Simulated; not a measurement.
# Magnetic order in a calculation of GdGa₂

GdGa₂ in the hexagonal space group P6/mmm. Collinear spins, PBEsol+U. Red arrows stand for moments up, blue ones for moments down; the arrows' direction in space is only a way to draw them. Other atoms are drawn small. Thin lines mark a cell that repeats in the calculation.

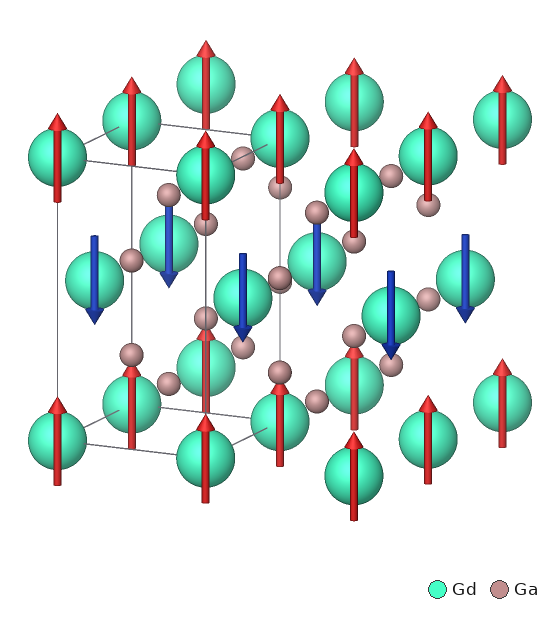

The Gd atoms carry 7.15 μB each, as the program attributes them to the atoms. Counted once each, as many moments point up as down, so the order is antiferromagnetic; the picture shows some atoms more than once. Seen from any one Gd atom, both Gd at 4.14 Å are parallel; of the 6 Gd at 4.22 Å, 2 are parallel and 4 antiparallel; of the 12 Gd at 5.91 Å, 4 are parallel and 8 antiparallel. One run doesn't tell whether another order has a lower energy.

Cost of the run (SCF, PBEsol+U, spin-polarised, GdGa2, 6 atoms, k-mesh 10×5×10, cutoff 420 eV): 97 s of wall time on 2 threads of Arm Neoverse V1, shared host.
